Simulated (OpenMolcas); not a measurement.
**Run report: BSiH4O2F (charge +1), single-point calculation (part 1 of 2)**

- system: BSiH4O2F, charge +1, multiplicity 2
- method: TPSS/6-31G*, UKS (OpenMolcas 26.06)

The geometry is that of the parent species in another charge or spin state. The geometry comes from this level: PBE0-D4/def2-TZVP.

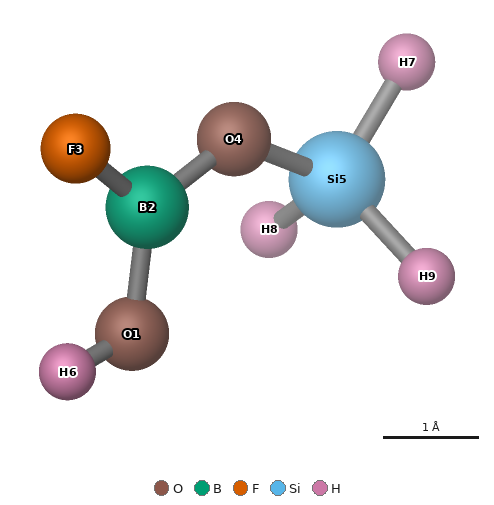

**Figure 1.** The structure as given in the input (ball-and-stick view, seen at a tilt; atoms are numbered from 1 in the order of the input). Bond lengths as drawn: B–F 1.33 Å, B–O 1.35 to 1.36 Å, H–O 0.96 Å, H–Si 1.48 Å and O–Si 1.65 Å.

## Key numbers

```tsv
quantity	value
outcome	converged
total energy	−566.854863 hartree
basis functions	82
⟨S²⟩	0.756
hardware	1 thread of AMD EPYC (Zen 3), 128 GiB of memory available, shared host
wall time	3.3 min
peak memory	0.45 GiB
```

## Input file
```
&GATEWAY
 BasLib=$CurrDir
 Coord=mol.xyz
 Basis=6-31Gs
 Group=NoSym

&SEWARD
 GridInput
 Grid=UltraFine
 End of Grid

&SCF
 UHF
 Charge=1
 Spin=2
 KSDFT=2
 1.0 MGGA_X_TPSS
 1.0 MGGA_C_TPSS
 Thresholds=1e-10 1e-07 1e-07 1e-05
 PrOrbitals=1 1
```

## File mol.xyz
```
9

O     -1.614100     0.556700     0.394000
B     -0.395400     1.157100     0.352700
F     -0.277300     2.450800     0.657900
O      0.708900     0.466900     0.006200
Si     0.934200    -1.114900    -0.425000
H     -2.322500     1.149900     0.654100
H      2.381900    -1.273900    -0.690900
H      0.154500    -1.427600    -1.647800
H      0.518200    -2.011000     0.681800
```

Launch command:
```bash
export MOLCAS_MEM=1860
pymolcas test.input > test.log
```

## The program's output
```
--- Start Module: gateway ---

                                              &GATEWAY

                       available to each process: 1.9 GB of memory, 1 thread

 Basis Set     1 Label: O.6-31GS
 Basis set is read from library:.
 basistype.tbl is not found

 Basis Set     2 Label: B.6-31GS
 Basis set is read from library:.
 basistype.tbl is not found

 Basis Set     3 Label: F.6-31GS
 Basis set is read from library:.
 basistype.tbl is not found

 Basis Set     4 Label: O.6-31GS
 Basis set is read from library:.
 basistype.tbl is not found

 Basis Set     5 Label: SI.6-31GS
 Basis set is read from library:.
 basistype.tbl is not found

 Basis Set     6 Label: H.6-31GS
 Basis set is read from library:.
 basistype.tbl is not found

++    Symmetry information:
      ---------------------

                    Character Table for C1

                             E
                    a        1  x, y, xy, Rz, z, xz, Ry, yz, Rx, I
--

++    Basis set information:
      ----------------------

      Basis set label: O.6-31GS.........

      Electronic valence basis set:
      ------------------
      Associated Effective Charge   8.000000 au
      Associated Actual Charge      8.000000 au
      Nuclear Model: Point charge

      Shell  nPrim  nBasis  Cartesian Spherical Contaminant
         s      10       3        X
         p       4       2        X
         d       1       1                 X

      Basis set label: B.6-31GS.........

      Electronic valence basis set:
      ------------------
      Associated Effective Charge   5.000000 au
      Associated Actual Charge      5.000000 au
      Nuclear Model: Point charge

      Shell  nPrim  nBasis  Cartesian Spherical Contaminant
         s      10       3        X
         p       4       2        X
         d       1       1                 X

      Basis set label: F.6-31GS.........

      Electronic valence basis set:
      ------------------
      Associated Effective Charge   9.000000 au
      Associated Actual Charge      9.000000 au
      Nuclear Model: Point charge

      Shell  nPrim  nBasis  Cartesian Spherical Contaminant
         s      10       3        X
         p       4       2        X
         d       1       1                 X

      Basis set label: O.6-31GS.........

      Electronic valence basis set:
      ------------------
      Associated Effective Charge   8.000000 au
      Associated Actual Charge      8.000000 au
      Nuclear Model: Point charge

      Shell  nPrim  nBasis  Cartesian Spherical Contaminant
         s      10       3        X
         p       4       2        X
         d       1       1                 X

      Basis set label: SI.6-31GS.........

      Electronic valence basis set:
      ------------------
      Associated Effective Charge  14.000000 au
      Associated Actual Charge     14.000000 au
      Nuclear Model: Point charge

      Shell  nPrim  nBasis  Cartesian Spherical Contaminant
         s      16       4        X
         p      10       3        X
         d       1       1                 X

      Basis set label: H.6-31GS.........

      Electronic valence basis set:
      ------------------
      Associated Effective Charge   1.000000 au
      Associated Actual Charge      1.000000 au
      Nuclear Model: Point charge

      Shell  nPrim  nBasis  Cartesian Spherical Contaminant
         s       4       2        X
--

++    Molecular structure info:
      -------------------------

                    ************************************************
                    **** Cartesian Coordinates / bohr, angstrom ****
                    ************************************************

     Center  Label                x              y              z                     x              y              z
        1      O1              -3.050207       1.052011       0.744552             -1.614100       0.556700       0.394000
        2      B2              -0.747198       2.186602       0.666506             -0.395400       1.157100       0.352700
        3      F3              -0.524021       4.631341       1.243251             -0.277300       2.450800       0.657900
        4      O4               1.339627       0.882313       0.011716              0.708900       0.466900       0.006200
        5      SI5              1.765382      -2.106856      -0.803134              0.934200      -1.114900      -0.425000
        6      H6              -4.388889       2.172996       1.236070             -2.322500       1.149900       0.654100
        7      H7               4.501139      -2.407322      -1.305612              2.381900      -1.273900      -0.690900
        8      H8               0.291963      -2.697773      -3.113891              0.154500      -1.427600      -1.647800
        9      H9               0.979256      -3.800239       1.288415              0.518200      -2.011000       0.681800

                    ***************************************
                    *    InterNuclear Distances / bohr    *
                    ***************************************

               1 O1            2 B2            3 F3            4 O4            5 SI5           6 H6
    1 O1       0.000000
    2 B2       2.568509        0.000000
    3 F3       4.409299        2.521743        0.000000
    4 O4       4.453817        2.546519        4.364066        0.000000
    5 SI5      5.963528        5.187165        7.404887        3.127360        0.000000
    6 H6       1.813910        3.685987        4.580471        5.998400        7.768561        0.000000
    7 H7       8.555289        7.248339        9.016191        4.748917        2.797701       10.318529
    8 H8       6.333921        6.263256        8.565420        4.866625        2.803524        8.034732
    9 H9       6.330615        6.261764        8.564661        4.866839        2.803590        8.031143

               7 H7            8 H8            9 H9
    7 H7       0.000000
    8 H8       4.590359        0.000000
    9 H9       4.590518        4.590000        0.000000

                    *******************************************
                    *    InterNuclear Distances / angstrom    *
                    *******************************************

               1 O1            2 B2            3 F3            4 O4            5 SI5           6 H6
    1 O1       0.000000
    2 B2       1.359197        0.000000
    3 F3       2.333301        1.334449        0.000000
    4 O4       2.356858        1.347560        2.309364        0.000000
    5 SI5      3.155763        2.744929        3.918497        1.654927        0.000000
    6 H6       0.959880        1.950540        2.423881        3.174216        4.110945        0.000000
    7 H7       4.527264        3.835656        4.771163        2.513019        1.480479        5.460331
    8 H8       3.351767        3.314372        4.532625        2.575307        1.483561        4.251797
    9 H9       3.350017        3.313583        4.532224        2.575420        1.483596        4.249898

               7 H7            8 H8            9 H9
    7 H7       0.000000
    8 H8       2.429113        0.000000
    9 H9       2.429197        2.428924        0.000000

                    **************************************
                    *    Valence Bond Angles / degree    *
                    **************************************
                          Atom centers                 Phi
                      2 B2       1 O1       6 H6       113.39
                      1 O1       2 B2       3 F3       120.04
                      1 O1       2 B2       4 O4       121.09
                      3 F3       2 B2       4 O4       118.87
                      7 H7       5 SI5      8 H8       110.08
                      7 H7       5 SI5      9 H9       110.08
                      8 H8       5 SI5      9 H9       109.89

           ***************************************************************
           *              Valence Dihedral Angles / degree               *
           ***************************************************************
                    Atom centers                       Phi1     Phi2     Theta
           3 F3       2 B2       1 O1       6 H6        120.04   113.39    -0.02
           4 O4       2 B2       1 O1       6 H6        121.09   113.39   179.99
--

            Nuclear Potential Energy            222.10622505 au

--- Stop Module: gateway /rc=_RC_ALL_IS_WELL_ ---

--- Start Module: seward ---

                                              &SEWARD

                       available to each process: 1.9 GB of memory, 1 thread

               SEWARD will generate:
                  Multipole Moment integrals up to order  2
                  Kinetic Energy integrals
                  Nuclear Attraction integrals (point charge)
                  One-Electron Hamiltonian integrals
                  Velocity integrals
                  Orbital angular momentum around (  0.0558   0.8220   0.1987 )
                  Velocity quadrupole around (  0.0558   0.8220   0.1987 )
                  Two-Electron Repulsion integrals

                   Integrals are discarded if absolute value <: 1.00E-14
                   Integral cutoff threshold is set to       <: 1.00E-16

            Nuclear Potential Energy            222.10622505 au

      Basis set specifications :
      Symmetry species         a
      Basis functions           82

--- Stop Module: seward /rc=_RC_ALL_IS_WELL_ ---
--- Module seward spent 3 seconds ---

--- Start Module: scf ---

                                                &SCF

                       available to each process: 1.9 GB of memory, 1 thread

++    Input section:
      --------------

      Header of the integral files:

      Cartesian coordinates in angstrom:
      -----------------------------------------------------
      No.  Label        X            Y            Z
      -----------------------------------------------------
       1   O1        -1.61410000   0.55670000   0.39400000
       2   B2        -0.39540000   1.15710000   0.35270000
       3   F3        -0.27730000   2.45080000   0.65790000
       4   O4         0.70890000   0.46690000   0.00620000
       5   SI5        0.93420000  -1.11490000  -0.42500000
       6   H6        -2.32250000   1.14990000   0.65410000
       7   H7         2.38190000  -1.27390000  -0.69090000
       8   H8         0.15450000  -1.42760000  -1.64780000
       9   H9         0.51820000  -2.01100000   0.68180000
      -----------------------------------------------------
      Nuclear repulsion energy =  222.10622505
--

++    Orbital specifications:
      -----------------------

      Symmetry species               1
                                     a
      Frozen orbitals                0
      Start temperature = 0.500
      End temperature   = 0.010
      Temperature Factor= 0.460
      Deleted orbitals               0
      Total number of orbitals      82
      Number of basis functions     82
--

      Molecular charge                           1.000

      Numerical integration parameters
      --------------------------------
      Radial quadrature type:                         MHL
      Size of radial grid:                            99
      Lebedev angular grid:                           41
      Angular grid pruned with the crowding factor:  1.00E+10
                                 and fading factor:  1.00E+01
      Screening threshold for integral computation:   1.00E-11
      Radial quadrature accuracy:                     1.00E-25
      Maximum batch size:                             128
      AO values are stored on disk
      The same grid will be used for all iterations.

      DFT functional specifications
      -----------------------------
      Using Libxc version: 6.2.2
      Please cite the following reference:
      S. Lehtola, C. Steigemann, M. J.T. Oliveira, and M. A.L. Marques.,  SoftwareX 7, 1–5 (2018) doi:10.1016/j.softx.2017.11.002

      * Tao, Perdew, Staroverov & Scuseria
        - J. Tao, J. P. Perdew, V. N. Staroverov, and G. E. Scuseria.,  Phys. Rev. Lett. 91, 146401 (2003) doi:10.1103/PhysRevLett.91.146401
      * Tao, Perdew, Staroverov & Scuseria
        - J. Tao, J. P. Perdew, V. N. Staroverov, and G. E. Scuseria.,  Phys. Rev. Lett. 91, 146401 (2003) doi:10.1103/PhysRevLett.91.146401

++    Optimization specifications:
      ----------------------------

      SCF Algorithm: Conventional USCF
      D(i)-D(i-1) density differences are used
      Number of density matrices in core                 5
      Maximum number of NDDO SCF iterations            400
      Maximum number of HF SCF iterations              400
      Threshold for SCF energy change             1.00E-10
      Threshold for density matrix                1.00E-07
      Threshold for Fock matrix                   1.00E-07
      Threshold for linear dependence             1.00E-09
      Threshold at which DIIS is turned on        1.50E-01
      Maximum depth in the DIIS procedure                5
      Maximum depth in the BFGS Hessian update          30
      Threshold at which QNR/C2DIIS is turned on  7.50E-02
      Threshold for Norm(delta) (QNR/C2DIIS)      1.00E-05
      All orbitals punched on: UHFORB
--

      Input vectors read from INPORB
      Orbital file label: *Guess orbitals

++ Convergence information
                               UHF [...]      iterations: Energy and convergence statistics

Iter     Tot. [...]      One-elec.       Two-elec.     Energy      Max Dij or  Max Fij      DNorm      TNorm      AccCon     Time
         Energy          Energy          Energy        Change      Delta Norm                                                in Sec.
   1  -561.174623589 -1250.614167896   467.333319259   0.00E+00    1.45E-01*   5.73E-01*    1.00E+01   1.73E+02   None         5.
   2  -562.208210748 -1274.081594737   489.767158940  -1.03E+00*   2.18E-01*   3.50E-01*    7.06E+00   1.77E+02   EDIIS        3.
   3  -553.926227152 -1241.250640058   465.218187858   8.28E+00*   1.50E-01*   2.20E-01*    6.88E+00   1.71E+02   EDIIS        3.
   4  -566.487747627 -1262.941984862   474.348012187  -1.26E+01*   4.41E-01*   2.04E-01*    6.40E+00   1.75E+02   EDIIS        3.
   5  -565.366294716 -1272.864356475   485.391836711   1.12E+00*   2.01E-01*   1.03E-01*    2.50E+00   1.77E+02   EDIIS        3.
   6  -566.632728163 -1274.028180814   485.289227602  -1.27E+00*   3.04E-01*   1.21E-01*    1.06E+00   1.77E+02   EDIIS        3.
   7  -566.227338102 -1263.551988279   475.218425128   4.05E-01*   1.64E-01*   7.78E-02*    1.70E+00   1.75E+02   EDIIS        3.
   8  -566.749015565 -1265.578248888   476.723008275  -5.22E-01*   3.84E-01*   5.79E-02*    1.28E+00   1.75E+02   EDIIS        3.
   9  -566.753146786 -1268.707241826   479.847869991  -4.13E-03*   3.78E-01*   5.57E-02*    9.90E-01   1.76E+02   EDIIS        3.
  10  -566.663172130 -1267.145306581   478.375909403   9.00E-02*   2.39E-01*   3.42E-02*    1.26E+00   1.75E+02   EDIIS        3.
  11  -566.829000079 -1269.710871784   480.775646656  -1.66E-01*   3.04E-01*   2.36E-02*    7.91E-01   1.76E+02   EDIIS        3.
  12  -566.841634187 -1266.997893626   478.050034390  -1.26E-02*   6.88E-01*   2.17E-02*    5.64E-01   1.75E+02   EDIIS        4.
  13  -566.836187044 -1268.549481971   479.607069879   5.45E-03*   5.85E-01*   8.32E-03*    9.44E-01   1.76E+02   EDIIS        3.

       Fermi aufbau procedure completed!
      nOcc(alpha)=   24
      nOcc(beta) =   23
```
